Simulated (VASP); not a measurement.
# Which native defect does NbSi2 form most easily?, part 4 of 7

Aim: formation energies of the vacancies and antisites of NbSi2, in the two limits of its composition. The start is a cell from a database of measured crystal structures.

VASP 6.6.1, plane waves and PAW; the level of theory is named at each step.

So far. Step 5 (Reference Si): The run ended after 3 ionic steps, 0.003 eV below its first step, once forces and stress met EDIFFG = -0.02. Step 5 (Reference Si): Energy at zero smearing: -11.91500 eV.

**6. Relaxing the defect, 35 atoms, defect Nb vacancy**

This step: LDA; plane waves and PAW (Nb_pv, Si) (VASP 6.6.1).

System of this step: Nb11Si24. The cell holds 35 atoms: 11 Nb and 24 Si. Its edges and angles: a = 10.521 Å, b = 10.521 Å, c = 8.099 Å, α = 120.3°, β = 120.3°, γ = 102.9°. It derives from NbSi2. Nearest the centre at fractional (0.333, 0.083, 0.250): Si17 at 2.60 Å, Si30 at 2.60 Å, Si23 at 2.60 Å, Si32 at 2.60 Å, Si25 at 2.71 Å, Si14 at 2.71 Å, Si27 at 2.71 Å, Si12 at 2.71 Å.

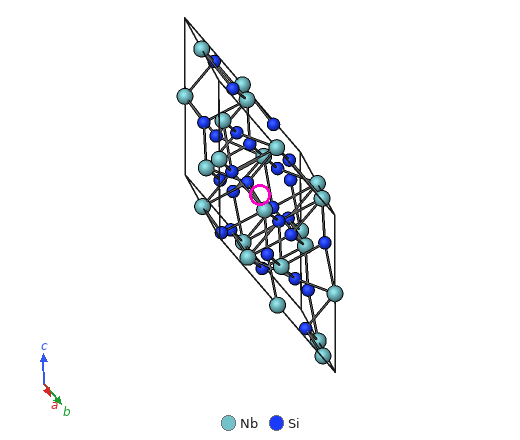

The cell of this step (niobium teal, silicon blue). A ring marks the centre wherever it is empty. Some periodic images of atoms are drawn too.

The host is treated as a metal, since its gap is under 0.3 eV or closed. The run keeps 2 symmetry operations, which cuts the number of k-points but bars distortions that break them. The atoms relax at the host's fixed cell.

File INCAR:

```
SYSTEM = Nb11Si24
PREC = Normal
ENCUT = 300
EDIFF = 1E-05
NELM = 120
ISMEAR = 1
SIGMA = 0.2
LREAL = Auto
ALGO = Fast
GGA = CA
NBANDS = 136
LASPH = .TRUE.
LORBIT = 11
LWAVE = .FALSE.
LCHARG = .TRUE.
KPAR = 4
NCORE = 2
IBRION = 2
NSW = 50
ISIF = 2
EDIFFG = -0.03
POTIM = 0.4
MAXMIX = 40
ISYM = 2
```

File POSCAR:

```
Nb11Si24
1.0
   -7.1237943943      4.1129246112      6.5598623299
    7.1237943943     -4.1129246112      6.5598623299
    2.3745981315      4.1129246112     -6.5598623299
Nb Si
11 24
Direct
    0.8333333300      0.5833333300      0.2500000000
    0.8333333300      0.0833333300      0.7500000000
    0.3333333300      0.5833333300      0.7500000000
    0.6666666700      0.6666666700      0.5000000000
    0.1666666700      0.1666666700      0.5000000000
    0.1666666700      0.6666666700      0.0000000000
    0.6666666700      0.1666666700      0.0000000000
    0.2500000000      0.5000000000      0.2500000000
    0.7500000000      0.0000000000      0.2500000000
    0.7500000000      0.5000000000      0.7500000000
    0.2500000000      0.0000000000      0.7500000000
    0.1630141400      0.2426949500      0.2390424200
    0.6630141400      0.7426949500      0.2390424200
    0.6630141400      0.2426949500      0.7390424200
    0.1630141400      0.7426949500      0.7390424200
    0.8369858600      0.4963474700      0.5000000000
    0.3369858600      0.9963474700      0.5000000000
    0.3369858600      0.4963474700      0.0000000000
    0.8369858600      0.9963474700      0.0000000000
    0.5906383900      0.6703191900      0.7609575800
    0.0906383900      0.1703191900      0.7609575800
    0.0906383900      0.6703191900      0.2609575800
    0.5906383900      0.1703191900      0.2609575800
    0.5036525300      0.4239717200      0.7609575800
    0.0036525300      0.9239717200      0.7609575800
    0.0036525300      0.4239717200      0.2609575800
    0.5036525300      0.9239717200      0.2609575800
    0.4963474700      0.8369858600      0.5000000000
    0.9963474700      0.3369858600      0.5000000000
    0.9963474700      0.8369858600      0.0000000000
    0.4963474700      0.3369858600      0.0000000000
    0.4093616100      0.3296808100      0.2390424200
    0.9093616100      0.8296808100      0.2390424200
    0.9093616100      0.3296808100      0.7390424200
    0.4093616100      0.8296808100      0.7390424200
```

File KPOINTS:

```
Automatic mesh
0
Gamma
5 5 5
0 0 0
```

Potentials, in the order of the species: Nb_pv and Si (LDA family, release 64).

Run with:

```sh
> mpirun -np 8 vasp_std
```

What it wrote:

```text
[banner, memory and clock lines left out]
running    8 mpi-ranks, on    1 nodes
 distrk:  each k-point on    2 cores,    4 groups
 distr:  one band on    2 cores,    1 groups

 POSCAR found type information on POSCAR NbSi
 POSCAR found :  2 types and      35 ions
 LDA part: xc-table for (Slater(with rela. corr.)+CA(PZ))
 , standard interpolation
 POSCAR, INCAR and KPOINTS ok, starting setup
 FFT: planning ... GRIDC
 FFT: planning ... GRID_SOFT
 FFT: planning ... GRID
 WAVECAR not read
 entering main loop
       N       E                     dE             d eps       ncg     rms          rms(c)
DAV:   1     0.141188130597E+04    0.14119E+04   -0.72188E+04 10888   0.102E+03
DAV:   2    -0.142927656437E+03   -0.15548E+04   -0.15024E+04 11072   0.424E+02
DAV:   3    -0.285869611967E+03   -0.14294E+03   -0.13489E+03 14592   0.986E+01
DAV:   4    -0.293613917433E+03   -0.77443E+01   -0.75810E+01 14016   0.241E+01
DAV:   5    -0.293851560492E+03   -0.23764E+00   -0.23604E+00 14656   0.436E+00    0.837E+01
RMM:   6    -0.284837580875E+03    0.90140E+01   -0.36482E+01 12539   0.160E+01    0.290E+01
RMM:   7    -0.284430886029E+03    0.40669E+00   -0.11000E+01 13657   0.626E+00    0.145E+01
RMM:   8    -0.284119704692E+03    0.31118E+00   -0.93930E-01 11996   0.272E+00    0.591E+00
RMM:   9    -0.284126026718E+03   -0.63220E-02   -0.30065E-01 13594   0.133E+00    0.221E+00
RMM:  10    -0.284123103311E+03    0.29234E-02   -0.67408E-02 13928   0.662E-01    0.192E+00
RMM:  11    -0.284122403178E+03    0.70013E-03   -0.16590E-02 14313   0.285E-01    0.143E+00
RMM:  12    -0.284121137224E+03    0.12660E-02   -0.15853E-02 12718   0.317E-01    0.491E-01
RMM:  13    -0.284120878618E+03    0.25861E-03   -0.19589E-03 12711   0.132E-01    0.155E-01
RMM:  14    -0.284120927864E+03   -0.49246E-04   -0.67274E-04 13653   0.543E-02    0.118E-01
RMM:  15    -0.284120940500E+03   -0.12637E-04   -0.15393E-04 10494   0.275E-02    0.515E-02
RMM:  16    -0.284120940937E+03   -0.43628E-06   -0.72648E-05  8761   0.196E-02
   1 F= -.28412094E+03 E0= -.28412327E+03  d E =-.284121E+03
 curvature:   0.00 expect dE= 0.000E+00 dE for cont linesearch  0.000E+00
 trial: gam= 0.00000 g(F)=  0.189E+00 g(S)=  0.000E+00 ort = 0.000E+00 (trialstep = 0.100E+01)
 search vector abs. value=  0.189E+00
 bond charge predicted
       N       E                     dE             d eps       ncg     rms          rms(c)
DAV:   1    -0.284244229534E+03   -0.12329E+00   -0.38483E+00 12480   0.712E+00    0.803E-01
RMM:   2    -0.284273536762E+03   -0.29307E-01   -0.39579E-01 11574   0.255E+00    0.117E+00
RMM:   3    -0.284283627427E+03   -0.10091E-01   -0.96369E-02 14033   0.116E+00    0.575E-01
RMM:   4    -0.284284934024E+03   -0.13066E-02   -0.19198E-02 14526   0.429E-01    0.537E-01
RMM:   5    -0.284284651032E+03    0.28299E-03   -0.44248E-03 13032   0.252E-01    0.353E-01
RMM:   6    -0.284284811182E+03   -0.16015E-03   -0.14458E-03 12957   0.103E-01    0.191E-01
RMM:   7    -0.284284727986E+03    0.83195E-04   -0.49791E-04 12699   0.743E-02    0.130E-01
RMM:   8    -0.284284735435E+03   -0.74484E-05   -0.18103E-04 12488   0.398E-02    0.831E-02
RMM:   9    -0.284284737587E+03   -0.21517E-05   -0.44711E-05  8607   0.199E-02
   2 F= -.28428474E+03 E0= -.28428732E+03  d E =-.163797E+00
[... from here on, the cycles between the ionic steps are left out ...]
   3 F= -.28444864E+03 E0= -.28445032E+03  d E =-.327702E+00
   4 F= -.28444978E+03 E0= -.28445133E+03  d E =-.328844E+00
   5 F= -.28449571E+03 E0= -.28449714E+03  d E =-.459206E-01
   6 F= -.28449922E+03 E0= -.28450063E+03  d E =-.494308E-01
   7 F= -.28451387E+03 E0= -.28451535E+03  d E =-.146529E-01
   8 F= -.28451496E+03 E0= -.28451646E+03  d E =-.157406E-01
   9 F= -.28451672E+03 E0= -.28451829E+03  d E =-.176611E-02
  10 F= -.28451673E+03 E0= -.28451830E+03  d E =-.177061E-02
 curvature:  -0.99 expect dE=-0.560E-03 dE for cont linesearch -0.160E-06
 trial: gam= 0.29642 g(F)=  0.565E-03 g(S)=  0.000E+00 ort = 0.187E-04 (trialstep = 0.170E+01)
 search vector abs. value=  0.766E-03
 bond charge predicted
       N       E                     dE             d eps       ncg     rms          rms(c)
DAV:   1    -0.284516632193E+03    0.96069E-04   -0.58459E-02 11216   0.954E-01    0.971E-02
RMM:   2    -0.284517176674E+03   -0.54448E-03   -0.64363E-03 11567   0.312E-01    0.892E-02
RMM:   3    -0.284517322718E+03   -0.14604E-03   -0.14020E-03 13147   0.154E-01    0.487E-02
RMM:   4    -0.284517344982E+03   -0.22264E-04   -0.38581E-04 13387   0.646E-02    0.318E-02
RMM:   5    -0.284517343853E+03    0.11291E-05   -0.10316E-04 10431   0.428E-02    0.224E-02
RMM:   6    -0.284517343129E+03    0.72324E-06   -0.28477E-05  7284   0.211E-02
  11 F= -.28451734E+03 E0= -.28451895E+03  d E =-.616069E-03
 trial-energy change:   -0.000616  1 .order   -0.000601   -0.000970   -0.000231
 step:   2.2312(harm=  2.2312)  dis= 0.00292  next Energy=  -284.517364 (dE=-0.637E-03)
 reached required accuracy - stopping structural energy minimisation
```

Elapsed: 9.9 min, on 8 MPI ranks of Intel Xeon 6975P-C (Granite Rapids), shared host; peak memory 3.7 GiB.

OUTCAR, selected parts (step 6):

```text
   k-points           NKPTS =     39   k-points in BZ     NKDIM =     39   number of bands    NBANDS=    136

   NELECT =     217.0000    total number of electrons

 E-fermi :   8.6550

 k-point     1 :       0.0000    0.0000    0.0000
  band No.  band energies     occupation
    ...
    105       7.9385      2.00000
    106       8.1646      2.00286
    107       8.2408      2.01262
    108       8.5211      1.89750
    109       8.6169      1.31616
    110       8.7688      0.18893
    111       8.8772     -0.06629
    112       8.9364     -0.06305
    113       9.6672     -0.00000
    114       9.9355     -0.00000
    ...

  Total       -5.7050060     -8.4049865     -4.5266230      2.4133411      0.0000000     -0.0000000
  in kB      -17.8336857    -26.2737474    -14.1500939      7.5440353      0.0000000     -0.0000000
  external PRESSURE =     -19.4191757 kB  Pullay stress =       0.0000000 kB

 POSITION                                       TOTAL-FORCE (eV/Angst)
 -----------------------------------------------------------------------------------
     -1.18730      2.05646      7.64904        -0.000000     -0.000000      0.004174
     -3.56190      6.16939      1.09280        -0.000000      0.000000      0.007093
      3.56190      2.05646      1.09918         0.000000      0.000000     -0.004307
      1.17727      2.08630      5.47667        -0.000050      0.002212     -0.004144
      1.20645      2.05449     -1.11162        -0.001912      0.001974      0.004622
      5.91734      2.05844     -1.11162         0.001912     -0.001974      0.004622
     -1.17727      6.13955     -1.08320         0.000050     -0.002212     -0.004144
      2.35047      0.02849      3.26672        -0.000551     -0.006524     -0.004315
      2.39872     -0.02849      9.82658         0.000551      0.006524     -0.004315
      0.01342      4.12771      3.30279         0.000765     -0.001028      0.002664
      7.11038     -0.01479      3.30279        -0.000765      0.001028      0.002664
      1.08821      0.67841      1.07702        -0.004136      0.001997     -0.005244
      1.13619      0.66223      7.65642         0.006909      0.006631      0.004678
     -1.23843      4.71547      1.10767         0.004799     -0.001751      0.007084
      5.91261      0.66236      1.08842        -0.009815     -0.008230     -0.002719
     -1.24276      3.46097      5.46529        -0.007664     -0.008616     -0.002117
     -1.18175      3.32956     -1.01340         0.001420     -0.003332     -0.000846
      1.13262     -0.63299      5.47469         0.011013      0.000678     -0.005188
      1.15408     -0.65971     12.01356         0.005138      0.005183     -0.007387
      2.35545      2.80762      3.27555        -0.002218      0.002629     -0.000583
      2.36663      2.79337     -3.28199        -0.004092     -0.002276      0.003932
      4.75048     -1.30263      3.27844         0.004908     -0.005193      0.004035
     -2.29595      2.68588      3.21544         0.003094     -0.003762      0.002048
      1.21118      3.45056      1.08842         0.009815      0.008230     -0.002719
[...]
-----------------------------------------------------------------------------------
    total drift:                               -0.000004     -0.000025      0.018721

  FREE ENERGIE OF THE ION-ELECTRON SYSTEM (eV)
  ---------------------------------------------------
  free  energy   TOTEN  =      -284.5173431294 eV

  energy  without entropy=     -284.5221616750  energy(sigma->0) =     -284.51894931

[... 5 parts as in an earlier step ...]

[... 12 further parts left out ...]
```

The run keeps the 2 symmetry operations of its start, so it cannot find a distortion of lower symmetry.

The steps of the relaxation:

```
step  energy less that of the first step (eV)  largest force (eV/Å)
   1                                   0.0000                0.9823
   2                                  -0.1638                0.7466
   3                                  -0.3277                0.3096
   4                                  -0.3288                0.3290
   5                                  -0.3748                0.1663
   6                                  -0.3783                0.1795
   7                                  -0.3929                0.0672
   8                                  -0.3940                0.0682
   9                                  -0.3958                0.0350
  10                                  -0.3958                0.0357
  11                                  -0.3964                0.0131
```

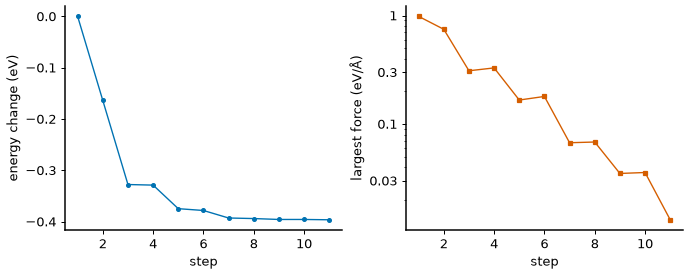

Energy and largest force along the relaxation.

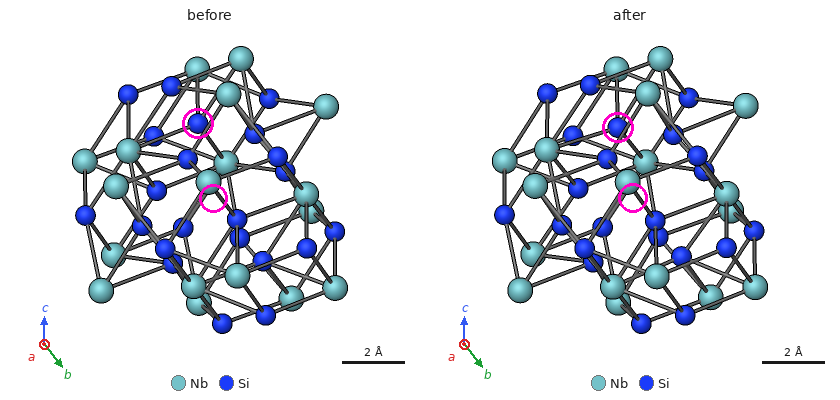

Before and after: the atoms that start within 5 Å of the centre. Si17, which moves most, is ringed if it is among them. A ring with no atom in it marks the empty centre.

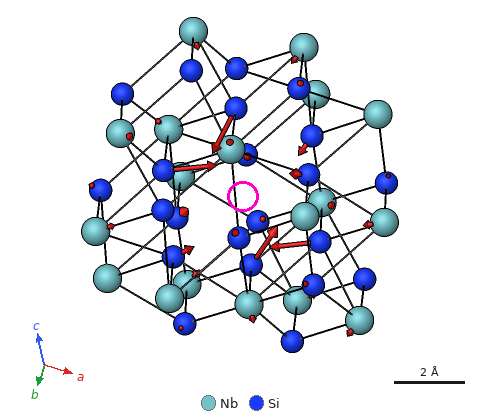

Displacements in the relaxation near the centre, exaggerated; the longest in the cell stands for 0.16 Å. A ring marks the centre wherever it is empty.

The atoms that moved most (Å):

```
atom      dx      dy      dz  length
Si17   0.058  -0.128   0.080   0.161
Si30  -0.058   0.128   0.080   0.161
Si32  -0.079   0.116  -0.064   0.154
Si23   0.079  -0.116  -0.064   0.154
Si12  -0.047   0.023  -0.016   0.055
Si27   0.047  -0.023  -0.016   0.055
Si25  -0.001   0.053   0.014   0.055
Si14   0.001  -0.053   0.014   0.055
```

Final coordinates:

```xyz
35
Lattice="-7.1238 4.1129 6.5599 7.1238 -4.1129 6.5599 2.3746 4.1129 -6.5599" Properties=species:S:1:pos:R:3 pbc="T T T"
Nb   -1.1873    2.0565    7.6490
Nb   -3.5619    6.1694    1.0928
Nb    3.5619    2.0565    1.0992
Nb    1.1773    2.0863    5.4767
Nb    1.2064    2.0545   -1.1116
Nb    3.5427   -2.0545    5.4482
Nb   -3.5519    2.0266    5.4767
Nb    2.3505    0.0285    3.2667
Nb   -4.7251    4.0844    3.2667
Nb    0.0134    4.1277    3.3028
Nb   -0.0134    4.0981   -3.2571
Si    1.0882    0.6784    1.0770
Si    1.1362    0.6622    7.6564
Si   -1.2384    4.7155    1.1077
Si    5.9126    0.6624    1.0884
Si   -1.2428    3.4610    5.4653
Si    5.9420   -0.7834    5.5465
Si    1.1326   -0.6330    5.4747
Si    1.1541   -0.6597   12.0136
Si    2.3555    2.8076    3.2756
Si    2.3666    2.7934   -3.2820
Si    4.7505   -1.3026    3.2784
Si   -2.2959    2.6859    3.2154
Si    1.2112    3.4506    1.0884
Si    8.3622   -0.6025    1.1077
Si    3.6130   -0.6622    1.0966
Si    3.6610   -0.6784    7.6369
Si    3.5951    0.6597    5.4537
Si   -3.5072    4.7459    5.4747
Si   -1.1928    0.7834   12.1063
Si   -1.1318    0.6520    5.4653
Si   -0.0786    1.4270    3.2154
Si   -0.0013    1.3026    9.8383
Si   -2.3666    5.4325    3.2779
Si    4.7683    1.3053    3.2756
```

This step gave:

| Quantity | Value |
| --- | --- |
| electronic steps | 103 |
| electrons | 217 |
| free energy (TOTEN) | -284.5173 eV |
| energy at zero smearing | -284.5189 eV |
| Fermi energy | 8.655 eV |
| metallic | yes |

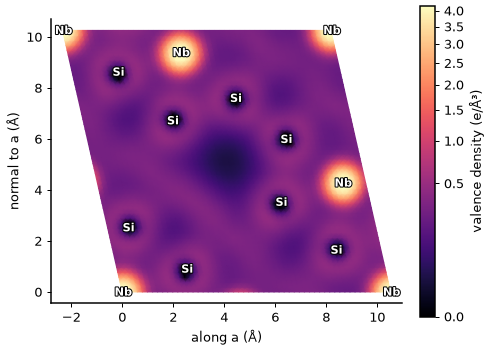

Valence density in the ab plane at fractional z = 0.250, through the centre, with atoms of Nb and Si within 0.45 Å of it. It is the smooth field of the valence electrons, not physical close to the nuclei. The colour scale is stretched toward low values.

The run ended after 11 ionic steps, 0.396 eV below its first step, once the forces on the free atoms met EDIFFG = -0.03.

The 10 first neighbours (Si) lie 2.68 Å from the site on average (2.60 to 2.80) in the perfect crystal and 2.61 Å on average after the relaxation (-2.9 %, spread from 2.46 to 2.77 Å).

**7. Energies of this defect, 35 atoms, defect vacancy, element Nb**

This step: point defect, LDA; plane waves and PAW (VASP 6.6.1).

This step runs nothing: it gathers the runs above.

Numbers from this step:

- formation energy of the neutral defect: 3.997 eV
- host formation enthalpy: -0.6400 eV/atom

Formation energy:

```
formation energy (eV)  largest move (Å)
                3.997            0.1615
```

E_f is E(defect cell) less E(perfect cell), corrected for the atoms exchanged with their references.

References, in eV an atom: Nb -11.136 (crystal Im-3m) and Si -5.958 (crystal Fd-3m). They were run at the supercell's cutoff and functional, without U, and count each element from its own phase.

(Continued in part 5 of 7.)

[Lines on the potential files, build, host, timing and source positions are cut from VASP's logs without a mark.]

[Logs are printed without paths, hosts, clocks, repeated set-up lines and the standing remarks that a program may print on its own settings, such as how far it seeks lower states.]

[Hosts, paths, dates, database ids (printed as entryN), source tags and the programs' standing remarks are cut or masked in the printed files.]

[Runs that stopped without an error message from VASP are left out.]

[In band tables of VASP the shares of atoms and orbitals are scaled to a sum of 1 inside the atoms' spheres.]
